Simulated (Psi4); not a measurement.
# SiHCl3 (SMILES Cl[SiH](Cl)Cl): B3LYP/6-31G(d) (spherical functions)

Aim: the vertical singlet–triplet gap of SiHCl3 at B3LYP/6-31G* (spherical functions), from 2 runs. 

The calculation is run with Psi4 1.11.

2 further runs of the same task are left out: 2 set aside as unsound or not needed. Runs told in other sessions of the task aren't counted.

**Experimental background.**

NIST CCCBDB quotes, for the gas: dipole moment 0.86 D.

The runs below are set against these values where they give the same quantity.

**1. The molecule**

The species is SiHCl3 (5 atoms), meant as a singlet with charge 0. SMILES: `Cl[SiH](Cl)Cl`. The coordinates come from a PBE0-D4/def2-TZVP relaxation.

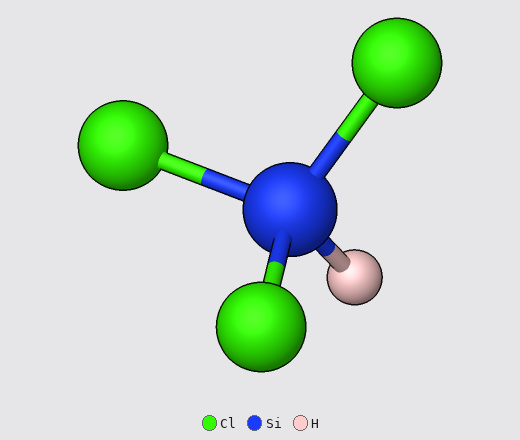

Viewed from a chosen angle; chlorine green, silicon blue, hydrogen pink.

**2. A single-point energy at B3LYP/6-31G(d) (spherical functions)**

Contents of input.json:

```json
{
 "schema_name": "qcschema_input",
 "schema_version": 1,
 "molecule": {
  "schema_name": "qcschema_molecule",
  "schema_version": 2,
  "symbols": ["Cl", "Si", "Cl", "Cl", "H"],
  "geometry": [3.1953946, -1.0798462, 1.68540894, -0.15363473, -0.02398062, 0.14256094, 0.03344815, 3.65416341, -0.92840355, -0.89954743, -2.21196222, -2.91809618, -2.17566058, -0.33837436, 2.01851096],
  "molecular_charge": 0,
  "molecular_multiplicity": 1,
  "fix_symmetry": "c1",
  "fix_com": true,
  "fix_orientation": true
 },
 "driver": "energy",
 "model": {
  "method": "b3lyp",
  "basis": "6-31G*"
 },
 "keywords": {
  "puream": true,
  "e_convergence": 1e-09,
  "d_convergence": 1e-08,
  "scf_type": "pk",
  "dft_radial_points": 99,
  "dft_spherical_points": 590,
  "scf_properties": ["MULLIKEN_CHARGES", "DIPOLE", "QUADRUPOLE"]
 }
}
```

Run with:

```sh
$ psi4 --qcschema input.json -n 1 --memory 2200MB
```

stdout:

```text
[...]
  Running in c1 symmetry.
[...]
  Nuclear repulsion =  338.990847856864434
[...]
  Multiplicity = 1
[...]
  Nalpha       = 33
  Nbeta        = 33
[...]
    Number of basis functions: 74
[...]
   @RKS iter   1: -1670.77264287238268    9.23971e-02   3.61047e-03 ADIIS/DIIS
[...]
   @RKS iter   9: -1670.81628889460558   -2.04636e-12   3.98312e-09 DIIS
[...]
    Orbital Energies [Eh]
    ---------------------
    Doubly Occupied:
       1A   -101.545492     2A   -101.545473     3A   -101.545469
       4A    -66.240038     5A     -9.480856     6A     -9.480807
       7A     -9.480804     8A     -7.241427     9A     -7.241424
      10A     -7.241403    11A     -7.234979    12A     -7.234972
      13A     -7.234968    14A     -7.234929    15A     -7.234916
      16A     -7.234912    17A     -5.392933    18A     -3.752273
      19A     -3.752273    20A     -3.749014    21A     -0.886114
      22A     -0.847864    23A     -0.847863    24A     -0.562355
      25A     -0.443321    26A     -0.442827    27A     -0.442826
      28A     -0.369939    29A     -0.369937    30A     -0.349342
      31A     -0.349340    32A     -0.346534    33A     -0.334809
[...]
  @RKS Final Energy: -1670.81628889460558
   => Energetics <=
    Nuclear Repulsion Energy =            338.9908478568644341
    One-Electron Energy =               -2983.4176292007769007
    Two-Electron Energy =                1059.1589706903707793
    DFT Exchange-Correlation Energy =     -85.5484782410640747
    Empirical Dispersion Energy =           0.0000000000000000
    VV10 Nonlocal Energy =                  0.0000000000000000
    Total Energy =                      -1670.8162888946055773
[...]
 Multipole Moments:
 ------------------------------------------------------------------------------------
     Multipole            Electronic (a.u.)      Nuclear  (a.u.)        Total (a.u.)
 ------------------------------------------------------------------------------------
 L = 1.  Multiply by 2.5417464519 to convert [e a0] to [Debye]
 Dipole X            :        -35.5807108           35.2714736           -0.3092371
 Dipole Y            :         -5.5341152            5.4859318           -0.0481834
 Dipole Z            :         33.0111163          -32.7241793            0.2869370
 Magnitude           :                                                    0.4245963
 L = 2.  Multiply by 1.3450342976 to convert [e a0^2] to [Debye ang]
 Quadrupole XX       :       -230.7261891          192.4184169          -38.3077722
 Quadrupole XY       :         22.0966925          -21.9674939            0.1291986
[...]
  Mulliken Charges: (a.u.)
   Center  Symbol    Alpha    Beta     Spin     Total
       1    CL     8.58659  8.58659  0.00000 -0.17319
       2    SI     6.73322  6.73322  0.00000  0.53356
       3    CL     8.58659  8.58659  0.00000 -0.17318
       4    CL     8.58660  8.58660  0.00000 -0.17319
       5     H     0.50700  0.50700  0.00000 -0.01400
   Total alpha = 33.00000, Total beta = 33.00000, Total charge =  0.00000
[...]
```

The result, in JSON:

```text
{
 "driver": "energy",
 "model": {
  "method": "b3lyp",
  "basis": "6-31G*"
 },
 "success": true,
 "return_result": -1670.8162888946056,
 "properties": {
  "calcinfo_nbasis": 74,
  "calcinfo_nmo": 74,
  "calcinfo_nalpha": 33,
  "calcinfo_nbeta": 33,
  "calcinfo_natom": 5,
  "nuclear_repulsion_energy": 338.99084785686443,
  "return_energy": -1670.8162888946056,
  "scf_one_electron_energy": -2983.417629200777,
  "scf_two_electron_energy": 1059.1589706903708,
  "scf_xc_energy": -85.54847824106407,
  "scf_dipole_moment": [-0.30923712300005946, -0.048183397157394836, 0.28693695843666234],
  "scf_total_energy": -1670.8162888946056,
  "scf_iterations": 9
 }
}
```

Run time: 5.4 s. Hardware: 1 thread of AMD EPYC 9R45 (Zen 5), shared host; peak memory 0.72 GiB.

**3. The triplet: energy and forces at UB3LYP/6-31G(d) (spherical functions)**

Contents of calc.py:

```python
import psi4

psi4.set_memory('2200 MB')
psi4.set_num_threads(1)
psi4.set_output_file('psi4.out', False)

molecule = psi4.geometry("""
0 3
Cl
Si 1 2.029671
Cl 2 2.029635 1 109.49501
Cl 2 2.029674 3 109.49494 1 -120.06075
H 2 1.469038 3 109.44024 1 119.96989
symmetry c1
no_reorient
no_com
""")

psi4.set_options({
    'reference': 'uks',
    'puream': True,
    'e_convergence': 1e-09,
    'd_convergence': 1e-08,
    'scf_type': 'pk',
    'dft_radial_points': 99,
    'dft_spherical_points': 590,
    'maxiter': 100,
})

E, wfn = psi4.gradient('b3lyp/6-31G*', return_wfn=True)
psi4.oeprop(wfn, 'MULLIKEN_CHARGES', 'QUADRUPOLE', 'DIPOLE')
print('gradient / Eh bohr^-1')
print(E.np.round(6))
print(f'energy = {wfn.energy():.10f} Eh')
```

Run with:

```sh
$ python calc.py
```

psi4.out, cut to the lines that bear on the results:

```text
[...]
  Running in c1 symmetry.
[...]
  Nuclear repulsion =  338.990824912152789
[...]
  Multiplicity = 3
[...]
  Nalpha       = 34
  Nbeta        = 32
[...]
    Number of basis functions: 74
[...]
   @UKS iter   1: -1670.49602903664527    3.69011e-01   3.54378e-03 DIIS/ADIIS
[...]
   @UKS iter  17: -1670.54372404638593   -1.47793e-11   3.66348e-09 DIIS
[...]
   @S^2 Observed:                2.004970495E+00
[...]
  @UKS Final Energy: -1670.54372404638593
   => Energetics <=
    Nuclear Repulsion Energy =            338.9908249121527888
    One-Electron Energy =               -2983.4899385724465901
    Two-Electron Energy =                1059.5137058822087965
    DFT Exchange-Correlation Energy =     -85.5583162683007714
    Empirical Dispersion Energy =           0.0000000000000000
    VV10 Nonlocal Energy =                  0.0000000000000000
    Total Energy =                      -1670.5437240463859325
  UHF NO Occupations:
  HONO-2 :   32  A 1.9991946
  HONO-1 :   33  A 1.0000000
[...]
  -Total Gradient:
     Atom            X                  Y                   Z
    ------   -----------------  -----------------  -----------------
       1        0.014334523394    -0.008236640714     0.092441812011
       2        0.023622067691    -0.013529939982    -0.009659877189
       3        0.014328857668     0.084212757178    -0.038578573475
       4       -0.065863088486    -0.054649645276    -0.038659551573
       5        0.013575072589    -0.007798554599    -0.005542786034
[...]
 Multipole Moments:
 ------------------------------------------------------------------------------------
     Multipole            Electronic (a.u.)      Nuclear  (a.u.)        Total (a.u.)
 ------------------------------------------------------------------------------------
 L = 1.  Multiply by 2.5417464519 to convert [e a0] to [Debye]
 Dipole X            :          1.6250857           -1.8842050           -0.2591194
[...]
  Mulliken Charges: (a.u.)
   Center  Symbol    Alpha    Beta     Spin     Total
       1    CL     8.71035  8.30190  0.40845 -0.01226
       2    SI     7.32065  6.60166  0.71900  0.07769
       3    CL     8.71026  8.30250  0.40775 -0.01276
       4    CL     8.71036  8.30190  0.40846 -0.01225
       5     H     0.54838  0.49204  0.05634 -0.04042
   Total alpha = 34.00000, Total beta = 32.00000, Total charge =  0.00000
```

On the terminal:

```text
gradient / Eh bohr^-1
[[ 0.014335 -0.008237  0.092442]
 [ 0.023622 -0.01353  -0.00966 ]
 [ 0.014329  0.084213 -0.038579]
 [-0.065863 -0.05465  -0.03866 ]
 [ 0.013575 -0.007799 -0.005543]]
energy = -1670.5437240464 Eh
```

It took 16 s on 1 thread of AMD EPYC 9R45 (Zen 5), shared host; peak memory 0.72 GiB.

**4. What came out**

Level: B3LYP/6-31G* (spherical functions).

```
                                        quantity           value
                           singlet: total energy  -1670.81629 Eh
                          singlet: dipole moment          1.08 D
                            singlet: HOMO energy        -9.11 eV
                            singlet: LUMO energy        -0.33 eV
                          singlet: HOMO–LUMO gap         8.78 eV
                           triplet: total energy  -1670.54372 Eh
                          triplet: dipole moment          0.81 D
     triplet: HOMO energy (highest over α and β)        -1.73 eV
                                   triplet: ⟨S²⟩           2.005
               triplet: largest force on an atom      4.829 eV/Å
vertical energy of the triplet above the singlet        7.417 eV
```

In words: At this shape the triplet lies 7.42 eV (716 kJ/mol) above the singlet. At B3LYP/6-31G*: Experiment gives 0.86 D for the dipole moment (NIST CCCBDB), so the computed value is 0.22 D (25 %) too high.
